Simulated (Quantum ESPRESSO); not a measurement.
# How the atoms of CaB₆ vibrate

CaB₆ (space group Pm3̄m, No. 221). The arrows show how the atoms move in two of the vibrations at the zone centre; half a period later all arrows turn round. Modes computed with LDA in Quantum ESPRESSO by linear response (a plane-wave cutoff of 1034 eV and 8 × 8 × 8 k-points), at the computed lattice constants.

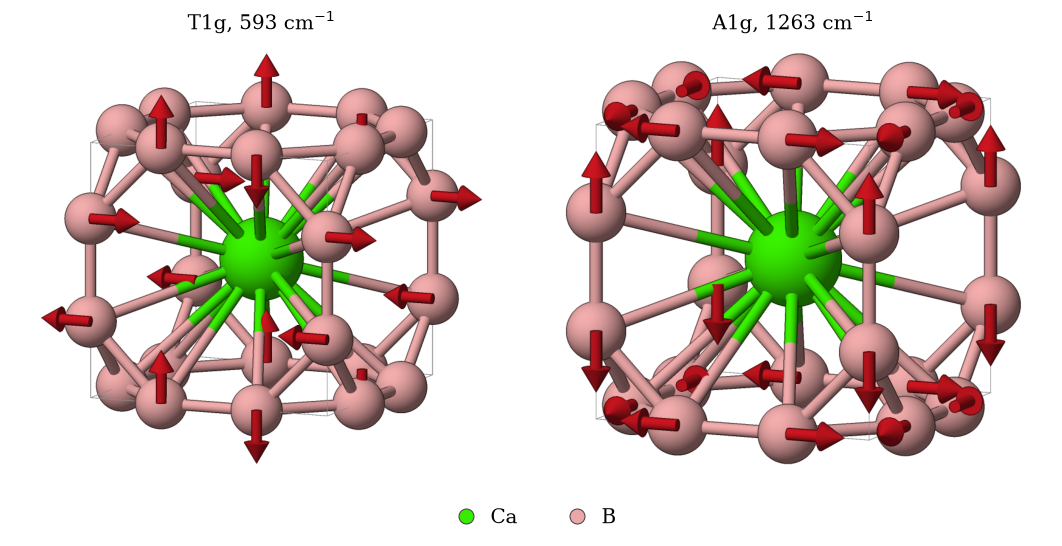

The T1g mode at 593 cm⁻¹ is threefold, so the motion can also point elsewhere; in it only B atoms move. The A1g mode at 1263 cm⁻¹: only B atoms move.

Measured cost of this study's runs, whether or not they are used above (LDA, CaB6, 7 atoms, k-mesh 8×8×8, cutoff 76 Ry), all on 4 MPI ranks of Arm Neoverse V1, shared host:

| program | run | wall time |
| --- | --- | --- |
| Quantum ESPRESSO's pw.x | SCF | 22 s |
| Quantum ESPRESSO's ph.x | phonons by linear response | 14 min |

Each time is that of one step. Some steps read the files of earlier runs, which need not all be listed here.

[This study's Quantum ESPRESSO runs used version 7.5.]
